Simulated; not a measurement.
Single-point calculation of CH₅F₂O (charge +1)

The run: single-point calculation of CH₅F₂O, charge +1, SMILES [OH3+].FCF. Method and program: RKS PBE0-D4/def2-TZVPPD.

The geometry: rigid move from PBE0-D4/def2-TZVP.

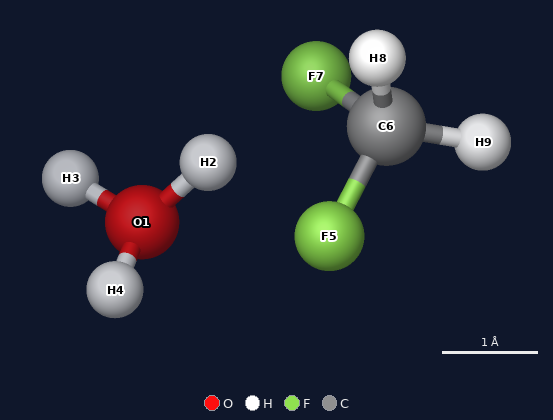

*The input geometry (ball-and-stick view, seen at a tilt; atoms are numbered from 1 in the order of the input).*

### Input
```yaml
crystal:
  periodic: [false, false, false]
  atoms:
    - {symbol: O, position_ang: [0.056057, -0.121822, -1.826987]}
    - {symbol: H, position_ang: [0.316201, 0.194949, -0.881766]}
    - {symbol: H, position_ang: [0.152370, 0.559392, -2.514241]}
    - {symbol: H, position_ang: [-0.820037, -0.544096, -1.855281]}
    - {symbol: F, position_ang: [-0.911623, -0.757144, 1.136160]}
    - {symbol: C, position_ang: [0.064596, -0.032108, 1.696211]}
    - {symbol: F, position_ang: [0.724241, 0.603315, 0.615097]}
    - {symbol: H, position_ang: [-0.345667, 0.761328, 2.318202]}
    - {symbol: H, position_ang: [0.799852, -0.674619, 2.177503]}
basis:
  gaussian: {orbitals: "def2-TZVPPD.json"}
total_charge: 1
hamiltonian: {xc: pbe0, dispersion: d4}
output: {orbitals: {seedname: orbitals}}
```

Hardware: 4 threads of Arm Neoverse V2, 23 GiB of memory available, shared host.

Launch command:
```bash
dft run in.yaml --threads 4 --pin off --events-out ev --progress --plain --max-ram 9574MiB
```

### What the program printed
```
Functional definition: PBE0
  name "PBE0"
  cite "Adamo & Barone, J. Chem. Phys. 110, 6158 (1999) doi:10.1063/1.478522"
  cite "Perdew, Burke & Ernzerhof, Phys. Rev. Lett. 77, 3865 (1996) doi:10.1103/PhysRevLett.77.3865"
  parent pbe
  parameter a = 0.25
  parameter kappa = 0.804
  parameter beta = 0.06672455060314922
  exchange = (1 - a)*pbe_x(kappa = kappa, mu = beta*pi^2/3) + a*exact_x
  correlation = pbe_c(beta = beta)
1047 factors; their error is unknown
mean field evaluation 1: about -8576.7788 eV, gradient 8.3e1 eV
mean field evaluation 2: about -8570.8472 eV, gradient 1.0e2 eV
mean field evaluation 4: about -8586.4521 eV, gradient 3.5e0 eV
mean field evaluation 8: about -8586.4724 eV, gradient 3.2e-2 eV
mean field evaluation 16: about -8586.4825 eV, gradient 5.0e-5 eV
mean field -8586.48252776 eV, -315.5474127684 hartree, gradient 5.0e-5 eV, S^2 0.000000; 0 other end points of the search recorded, 0 dependent functions left out
reference -8586.48256614 eV, -315.5474141789 hartree; 18, 18 occupied and 224, 224 virtual orbitals, 1047 factors
Total energy: -8586.53780929 eV, -315.5494443269 hartree
```

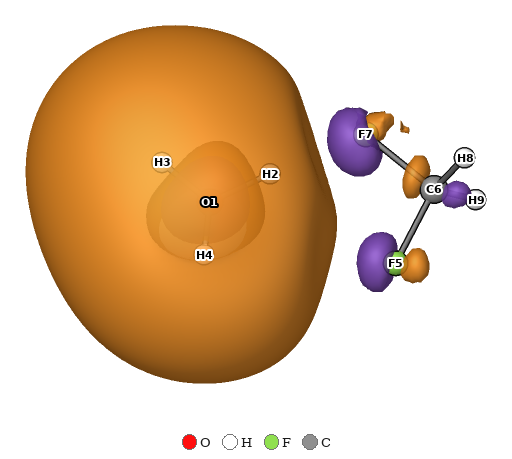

*The LUMO at ±0.06 Å⁻³ᐟ² (orange and purple are the two phases), seen at a tilt.*

It lies mainly on H3 (35 %), H4 (30 %), O1 (20 %) and H2 (10 %). Its energy is −5.94 eV.

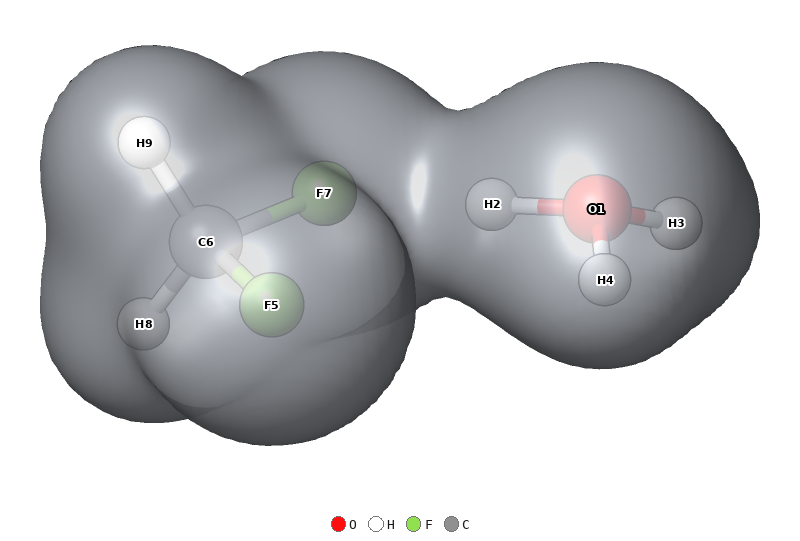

*Isosurface of the electron density at 0.05 e/Å³ (grey), seen at an oblique angle.*

At this value the surface is in one piece. On the grid the lowest density along these lines, outside the cores, is 0.33 e/Å³ (F···H, 1.60 Å), 1.8 e/Å³ (C–F, 1.34 Å), 2.4 e/Å³ (O–H, 0.97 Å) and 1.5 e/Å³ (C–F, 1.42 Å).

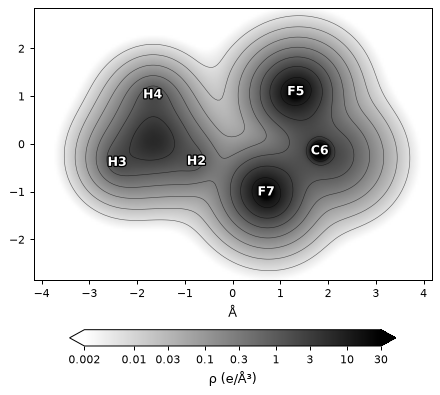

*Electron density on the plane of atoms F5, C6 and F7.*

The section cuts through H, F and C sites. F7···H2 (1.60 Å): ρ at the midpoint is about 0.72 e/Å³, with its minimum of 0.33 e/Å³ about 1.1 Å from F (by its geometry a hydrogen bond between the two molecules, with no shared pair). C–F (1.34 Å): ρ is about 2.3 e/Å³ halfway. C–F (1.42 Å): ρ is about 1.9 e/Å³ halfway, with its minimum of 1.5 e/Å³ about 0.5 Å from C.

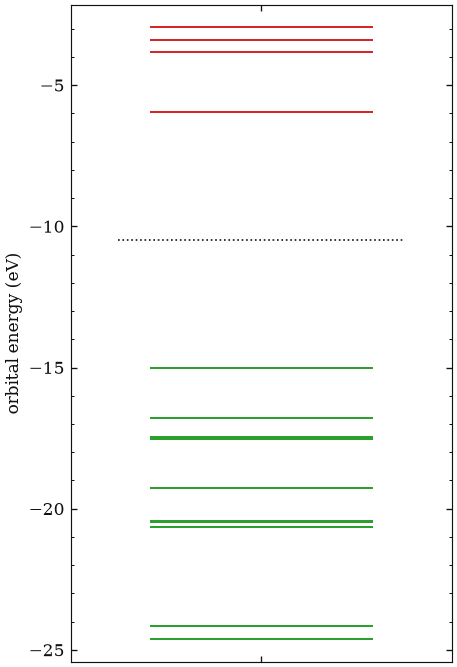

*Orbital energies near the frontier; the dotted line parts filled from empty levels, and levels within 0.02 eV of each other stand side by side.*

Highest filled −15.02 eV, lowest empty −5.94 eV, 9.08 eV apart.

### Results in brief

```json
{"quantity": "outcome", "value": "converged"}
{"quantity": "total energy", "value": "−8586.5378 eV"}
{"quantity": "mean-field energy", "value": "−8586.4826 eV"}
{"quantity": "dispersion energy", "value": "−0.0552 eV"}
{"quantity": "SCF solution under orbital rotations", "value": "stable"}
{"quantity": "HOMO", "value": "−15.02 eV"}
{"quantity": "LUMO", "value": "−5.94 eV"}
{"quantity": "wall time", "value": "1.9 s (CPU time 6.9 s)"}
{"quantity": "peak memory", "value": "0.46 GiB"}
```
